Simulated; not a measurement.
# GeH₂F (doublet): correlated methods under varied settings at a displaced geometry (v2)

Aim: run GeH₂F (doublet) at one geometry under a spread of methods and options, and see what each costs and gives.

The runs use an electronic-structure code, Gaussian basis; the settings change from run to run.

30 further runs of the same task are left out: 16 for a known fault of the program, 5 that didn't finish, 9 set aside as unsound or not needed.

### Step 1. The geometry

The geometry is a PBE0/def2-TZVP stationary point (not a proven minimum) with its atoms shifted at random (size 0.100 Å). No spin-orbit coupling is included. The filled d shell of Ge may be among the frozen orbitals whatever the setting's name suggests; the logs give the count.

4 atoms, charge 0, spin multiplicity 2.

Atoms are counted from 1 here; the program's logs count them from 0.

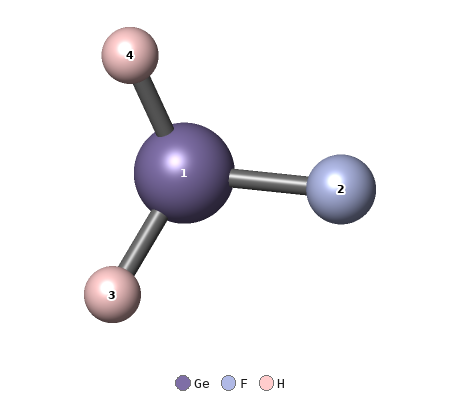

The geometry (germanium purple, fluorine light blue, hydrogen pink); atoms are numbered from 1 in the order of the file.

### Step 2. CCSD on UHF/cc-pVDZ

Contents of in.yaml:

```yaml
crystal:
  periodic: [false, false, false]
  atoms:
    - {symbol: Ge, position_ang: [0.000386, -0.000586, 0.341244]}
    - {symbol: F, position_ang: [-0.073283, 0.007787, -1.390057]}
    - {symbol: H, position_ang: [0.635187, -1.318783, 0.794946]}
    - {symbol: H, position_ang: [0.718295, 1.214242, 0.813159]}
basis:
  gaussian: {orbitals: cc-pVDZ}
magnetization: {spin_polarized: true, initial_magnetization: 1}
correlation: {method: ccsd, electrons: outside_noble_gas}
```

Run with:

```
$ dft run in.yaml --threads 1 --pin off --events-out ev --progress --plain --max-ram 2393MiB
```

What it wrote:

```text
Functional definition: HF
  name "HF"
  cite "Fock, Z. Phys. 61, 126 (1930) doi:10.1007/BF01340294"
  parent pbe
  exchange = exact_x
  correlation = 0
544 factors; integrals over basis functions are off by at most 9.1e-4 eV
mean field evaluation 1: about -59208.4172 eV, gradient 1.8e1 eV
mean field evaluation 2: about -59208.4217 eV, gradient 1.8e1 eV
mean field evaluation 4: about -59210.0059 eV, gradient 1.6e0 eV
mean field evaluation 8: about -59210.0493 eV, gradient 2.0e-3 eV
mean field evaluation 16: about -59210.0415 eV, gradient 2.4e-1 eV
mean field -59210.04934874 eV, -2175.9291795533 hartree, gradient 3.2e-6 eV, S^2 0.753014; 0 other end points of the search recorded, 0 dependent functions left out
15 core orbitals not correlated: weight in the atoms' cores, before any rotation towards them, 0.944 or more for the frozen orbitals, at most 0.055 for the correlated occupied ones
reference -59210.04934874 eV, -2175.9291795533 hartree; 7, 6 occupied and 29, 30 virtual orbitals, 544 factors
second order -7.37366324 eV of doubles, -0.00000000 eV of singles
cycle   1  -7.59276976 eV  change   -2.2e-1 eV  update   7.5e-2
cycle   2  -7.81001287 eV  change   -2.2e-1 eV  update   2.4e-2
cycle   3  -7.88240814 eV  change   -7.2e-2 eV  update   1.5e-2
cycle   4  -7.87981521 eV  change    2.6e-3 eV  update   3.9e-3
cycle   5  -7.87868886 eV  change    1.1e-3 eV  update   1.9e-3
cycle   6  -7.87915776 eV  change   -4.7e-4 eV  update   6.9e-4
cycle   7  -7.87912043 eV  change    3.7e-5 eV  update   2.6e-4
cycle   8  -7.87912523 eV  change   -4.8e-6 eV  update   8.0e-5
cycle   9  -7.87916032 eV  change   -3.5e-5 eV  update   2.9e-5
cycle  10  -7.87915676 eV  change    3.6e-6 eV  update   9.0e-6
Total energy: -59217.92850550 eV, -2176.2187332236 hartree
```

Wall time 1.1 s (1 thread of Arm Neoverse V2, shared host).

From the report: ⟨S²⟩ of the determinant 0.753 (pure doublet: 0.75); correlation -7.8792 eV; T1 0.015; largest double amplitude 0.04.

### Step 3. CISD/cc-pVDZ

Changes to in.yaml since step 2:

```diff
@@ -8,4 +8,4 @@
 basis:
-  gaussian: {orbitals: cc-pVDZ}
-magnetization: {spin_polarized: true, initial_magnetization: 1}
-correlation: {method: ccsd, electrons: outside_noble_gas}
+  gaussian: {orbitals: cc-pVDZ, point_charges: [{charge: -0.50, position_ang: [3.294, -0.550, -0.376]}]}
+magnetization: {spin_polarized: false, initial_magnetization: 1}
+correlation: {active_space: {ras: {orbitals: [6, 1, 29], electrons: 13, max_holes: 2, max_particles: 2}, fixed_orbitals: true}}
```

The command is unchanged.

What it wrote:

```text
Functional definition: HF
  name "HF"
  cite "Fock, Z. Phys. 61, 126 (1930) doi:10.1007/BF01340294"
  parent pbe
  exchange = exact_x
  correlation = 0
544 factors; integrals over basis functions are off by at most 9.1e-4 eV
mean field evaluation 1: about -59208.4927 eV, gradient 2.6e1 eV
mean field evaluation 2: about -59208.4971 eV, gradient 2.6e1 eV
mean field evaluation 4: about -59210.1013 eV, gradient 1.6e0 eV
mean field evaluation 8: about -59210.1232 eV, gradient 8.5e-2 eV
mean field -59210.12329890 eV, -2175.9318971715 hartree, gradient 1.6e-6 eV, S^2 0.750000; 0 other end points of the search recorded, 0 dependent functions left out
reference -59210.12329890 eV, -2175.9318971715 hartree; 22, 21 occupied and 29, 30 virtual orbitals, 544 factors
state -59217.41694773 eV, -2176.1999338224 hartree
Total energy: -59217.41694773 eV, -2176.1999338224 hartree
```

Run time: 2.6 s. Hardware: 1 thread of Arm Neoverse V2, shared host.

From the report: 79,206 determinants.

### Step 4. CCSD/STO-3G

Contents of in.yaml:

```yaml
crystal:
  periodic: [false, false, false]
  atoms:
    - {symbol: Ge, position_ang: [0.000386, -0.000586, 0.341244]}
    - {symbol: F, position_ang: [-0.073283, 0.007787, -1.390057]}
    - {symbol: H, position_ang: [0.635187, -1.318783, 0.794946]}
    - {symbol: H, position_ang: [0.718295, 1.214242, 0.813159]}
basis:
  gaussian: {orbitals: STO-3G, fitting: {mean_field: def2-universal-jkfit}}
magnetization: {spin_polarized: false, initial_magnetization: 1}
hamiltonian: {xc: {name: PBE0}}
correlation: {method: ccsd, electrons: outside_noble_gas}
scf: {lower_state_search: full}
```

Same command.

What it wrote, shortened:

```text
Functional definition: PBE0
  name "PBE0"
  cite "Adamo & Barone, J. Chem. Phys. 110, 6158 (1999) doi:10.1063/1.478522"
  cite "Perdew, Burke & Ernzerhof, Phys. Rev. Lett. 77, 3865 (1996) doi:10.1103/PhysRevLett.77.3865"
  parent pbe
[...]
379 factors; integrals over basis functions are off by at most 1.6e-2 eV
[...]
mean field -58566.83887860 eV, -2152.2916307593 hartree, gradient 1.8e-7 eV, S^2 0.750000; 7 other end points of the search recorded, 0 dependent functions left out
15 core orbitals not correlated, not the lowest: weight in the atoms' cores, before any rotation towards them, 0.938 or more for the frozen orbitals, at most 0.042 for the correlated occupied ones
reference -58528.25657050 eV, -2150.8737570887 hartree; 7, 6 occupied and 3, 4 virtual orbitals, 379 factors
second order -1.54968712 eV of doubles, -0.32776643 eV of singles
cycle   1  -1.84411714 eV  change   -1.8e-3 eV  update   8.3e-2
[...]
cycle  10  -2.08960001 eV  change   -6.7e-6 eV  update   1.3e-5
Total energy: -58530.34617051 eV, -2150.9505484726 hartree
```

Wall time 2.4 s (1 thread of Arm Neoverse V2, shared host).

From the report: correlation -2.0896 eV; T1 0.021; largest double amplitude 0.08. The orbitals are Kohn-Sham ones, so correlation energy and T1 don't compare with those on Hartree-Fock orbitals.

### Step 5. CASCI(3,8)/6-31G

Contents of in.yaml:

```yaml
crystal:
  periodic: [false, false, false]
  atoms:
    - {symbol: Ge, position_ang: [0.000386, -0.000586, 0.341244]}
    - {symbol: F, position_ang: [-0.073283, 0.007787, -1.390057]}
    - {symbol: H, position_ang: [0.635187, -1.318783, 0.794946]}
    - {symbol: H, position_ang: [0.718295, 1.214242, 0.813159]}
basis:
  gaussian: {orbitals: 6-31G}
magnetization: {spin_polarized: false, initial_magnetization: 1}
correlation: {active_space: {window: {electrons: 3, orbitals: 8}, fixed_orbitals: true, states: [{multiplicity: 2, weights: [1, 1]}, {multiplicity: 4, weights: [1]}], root: 1}}
scf: {lower_state_search: off}
output: {forces: true}
```

Same command.

What it wrote, shortened:

```text
Functional definition: HF
  name "HF"
  cite "Fock, Z. Phys. 61, 126 (1930) doi:10.1007/BF01340294"
  parent pbe
[...]
721 factors; integrals over basis functions are off by at most 5.5e-8 eV
[...]
mean field -59200.71806406 eV, -2175.5862611661 hartree, gradient 1.7e-6 eV, S^2 0.750000; 0 other end points of the search recorded, 0 dependent functions left out
reference -59200.71806406 eV, -2175.5862611661 hartree; 22, 21 occupied and 20, 21 virtual orbitals, 721 factors
state -59200.93025234 eV, -2175.5940589416 hartree
state -59195.05359638 eV, -2175.3780958184 hartree
state -59191.59199976 eV, -2175.2508844893 hartree
[...]
Total energy: -59195.05359638 eV, -2175.3780958184 hartree
Atom 0 at     0.000386    -0.000586     0.341244 Å, force     2.589271    -0.593022     1.900913 eV/Å
Atom 1 at    -0.073283     0.007787    -1.390057 Å, force    -0.784368    -0.010209    -2.399144 eV/Å
Atom 2 at     0.635187    -1.318783     0.794946 Å, force    -1.059033    -0.595926     0.107372 eV/Å
Atom 3 at     0.718295     1.214242     0.813159 Å, force    -0.745870     1.199156     0.390859 eV/Å
Dipole moment:    -0.094662    -0.004505     0.522830 e Å
Checks for a lower state left out: starts, cluster_reference, orbital_swaps, neighbouring_geometries, increment
```

Wall time 1.3 s (1 thread of Arm Neoverse V2, shared host).

From the report: 224 determinants; active occupations (of the averaged states) 1.65, 0.67, 0.66, 0.01, 0.01, 0.00, 0.00, 0.00.

### Step 6. BCCD(T) on UHF/cc-pVDZ

Contents of in.yaml:

```yaml
crystal:
  periodic: [false, false, false]
  atoms:
    - {symbol: Ge, position_ang: [0.000386, -0.000586, 0.341244]}
    - {symbol: F, position_ang: [-0.073283, 0.007787, -1.390057]}
    - {symbol: H, position_ang: [0.635187, -1.318783, 0.794946]}
    - {symbol: H, position_ang: [0.718295, 1.214242, 0.813159]}
basis:
  gaussian: {orbitals: cc-pVDZ}
magnetization: {spin_polarized: true, initial_magnetization: 1}
correlation: {method: bccd_t, electrons: outside_noble_gas}
scf: {lower_state_search: full}
```

Same command.

What it wrote, shortened:

```text
Functional definition: HF
  name "HF"
  cite "Fock, Z. Phys. 61, 126 (1930) doi:10.1007/BF01340294"
  parent pbe
[...]
544 factors; integrals over basis functions are off by at most 9.1e-4 eV
[...]
mean field -59210.04934874 eV, -2175.9291795533 hartree, gradient 3.2e-6 eV, S^2 0.753014; 3 other end points of the search recorded, 0 dependent functions left out
15 core orbitals not correlated: weight in the atoms' cores, before any rotation towards them, 0.944 or more for the frozen orbitals, at most 0.055 for the correlated occupied ones
reference -59210.04934874 eV, -2175.9291795533 hartree; 7, 6 occupied and 29, 30 virtual orbitals, 544 factors
second order -7.37366324 eV of doubles, -0.00000000 eV of singles
cycle   1  -7.58929030 eV  change   -2.2e-1 eV  update   7.5e-2
[...]
cycle  10  -7.85930437 eV  change    4.1e-6 eV  update   9.8e-6
perturbative correction -0.15759672 eV, -0.0057915727 hartree
Total energy: -59218.06624983 eV, -2176.2237952344 hartree
```

It took 1.9 s on 1 thread of Arm Neoverse V2, shared host.

From the report: ⟨S²⟩ of the determinant 0.753 (pure doublet: 0.75); correlation -8.0169 eV; largest double amplitude 0.04.

### Step 7. CCSD(T) on UHF/cc-pVDZ

Changes to in.yaml since step 6:

```diff
@@ -10,3 +10,4 @@
 magnetization: {spin_polarized: true, initial_magnetization: 1}
-correlation: {method: bccd_t, electrons: outside_noble_gas}
-scf: {lower_state_search: full}
+correlation: {method: ccsd_t, electrons: outside_noble_gas}
+accuracy: high
+output: {forces: true}
```

Same command.

What it wrote, shortened:

```text
Functional definition: HF
  name "HF"
  cite "Fock, Z. Phys. 61, 126 (1930) doi:10.1007/BF01340294"
  parent pbe
[...]
1052 factors; integrals over basis functions are off by at most 4.4e-9 eV
[...]
mean field -59210.04961493 eV, -2175.9291893355 hartree, gradient 2.0e-8 eV, S^2 0.753014; 0 other end points of the search recorded, 0 dependent functions left out
15 core orbitals not correlated: weight in the atoms' cores, before any rotation towards them, 0.944 or more for the frozen orbitals, at most 0.055 for the correlated occupied ones
reference -59210.04961493 eV, -2175.9291893355 hartree; 7, 6 occupied and 29, 30 virtual orbitals, 1052 factors
second order -7.37369696 eV of doubles, -0.00000000 eV of singles
cycle   1  -7.59278111 eV  change   -2.2e-1 eV  update   7.5e-2
[...]
cycle  22  -7.87916775 eV  change  -6.7e-10 eV  update   1.1e-9
perturbative correction -0.13402997 eV, -0.0049255107 hartree
[...]
Total energy: -59218.06281265 eV, -2176.2236689203 hartree
Atom 0 at     0.000386    -0.000586     0.341244 Å, force    -1.013918    -0.721642     0.796993 eV/Å
Atom 1 at    -0.073283     0.007787    -1.390057 Å, force     0.096190     0.027067    -1.054915 eV/Å
Atom 2 at     0.635187    -1.318783     0.794946 Å, force     0.236153    -0.250961     0.007504 eV/Å
Atom 3 at     0.718295     1.214242     0.813159 Å, force     0.681575     0.945536     0.250418 eV/Å
Dipole moment:     0.031233     0.012937     0.398658 e Å
```

It took 9.5 s on 1 thread of Arm Neoverse V2, shared host.

From the report: ⟨S²⟩ of the determinant 0.753 (pure doublet: 0.75); correlation -8.0132 eV; T1 0.015; largest double amplitude 0.04.

### Step 8. The runs in one table

Where basis and cores are those of an earlier UCCSDT(Q)/cc-pVDZ run (-59218.0948 eV), and the state is the same kind, the miss against it is given.

```
                                          level         correlated  functions  energy (eV)  from UCCSDT(Q) (meV)   time
                            CCSD on UHF/cc-pVDZ  outside noble gas         51  -59217.9285                 166.3  1.1 s
           CISD/cc-pVDZ (beside a point charge)  outside noble gas         51  -59217.4169                        2.6 s
                 CCSD/STO-3G (on PBE0 orbitals)  outside noble gas         25  -58530.3462                        2.4 s
CASCI(3,8)/6-31G (excited root 1 of an average)                            42  -59195.0536                        1.3 s
                         BCCD(T) on UHF/cc-pVDZ  outside noble gas         51  -59218.0662                  28.6  1.9 s
                         CCSD(T) on UHF/cc-pVDZ  outside noble gas         51  -59218.0628                  32.0  9.5 s
```

### Step 9. Outcome

| quantity | value |
| --- | --- |
| runs | 6 |
| quickest | CCSD on UHF/cc-pVDZ, 1.1 s |
| slowest | CCSD(T) on UHF/cc-pVDZ, 9.5 s |

What this shows: Total energies in different bases, with other cores or another treatment of relativity can't be set against each other. CCSD(T) on UHF/cc-pVDZ took 9 times as long as CCSD on UHF/cc-pVDZ; the jobs differ in more than the method. Among the correlated runs with a miss given, it spans +29 to +166 meV.
